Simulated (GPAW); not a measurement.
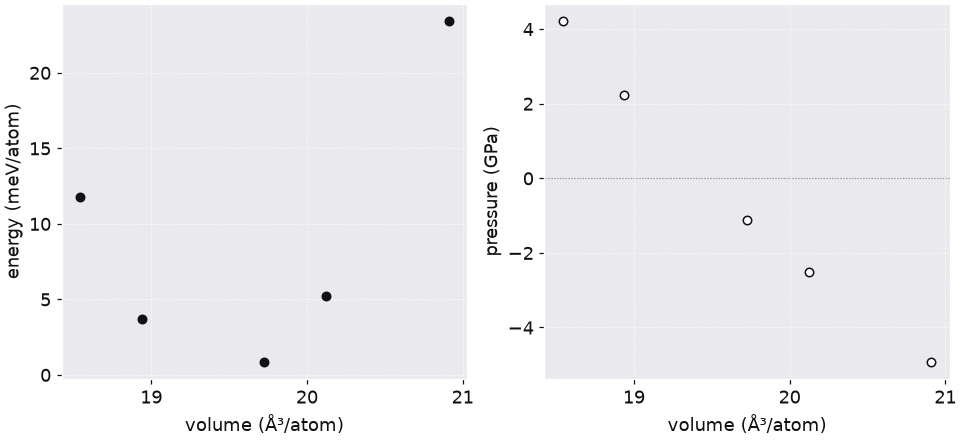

The picture above shows the energy and pressure against volume for ZnS, space group F-43m (No. 216).

The given structure:
```cif
data_structure
_symmetry_space_group_name_H-M 'P 1'
_symmetry_Int_Tables_number 1
_cell_length_a 3.8212
_cell_length_b 3.8212
_cell_length_c 3.8212
_cell_angle_alpha 60.000
_cell_angle_beta 60.000
_cell_angle_gamma 60.000
_cell_volume 39.45
loop_
_atom_site_label
_atom_site_type_symbol
_atom_site_fract_x
_atom_site_fract_y
_atom_site_fract_z
_atom_site_occupancy
Zn1 Zn 0.25000 0.25000 0.25000 1
S1 S 0.00000 0.00000 0.00000 1
```

How it was computed, with GPAW 26.7.0: PAW DFT in plane waves, on a grid or in atomic orbitals, no spin polarisation; energies at scaled volumes of the given cell, shape and fractions fixed, counted from the fit's minimum, third-order Birch-Murnaghan fit. Level: r2SCAN.

k mesh 7×7×7; occupations Fermi–Dirac; smearing width 0.05 eV; potentials GPAW PAW data sets (gpaw data 1.2.1); wave cutoff 600 eV; program settings basis pw.

The points at volume 19.33 Å³/atom and 20.52 Å³/atom are left out of the plot. What values does the calculation give there?

```
volume (Å³/atom)  energy (meV/atom)  pressure (GPa)
           19.33               0.22            0.48
           20.52              12.85           -3.79
```

Caveats: the fit and the printed pressures don't fully agree, or the minimum lies near the end of the range.

Timing: the r2SCAN equation of state behind this (2 atoms in its input) took 4.6 min of wall time on one thread of Arm Neoverse V2. The host was shared, so the time is rough.
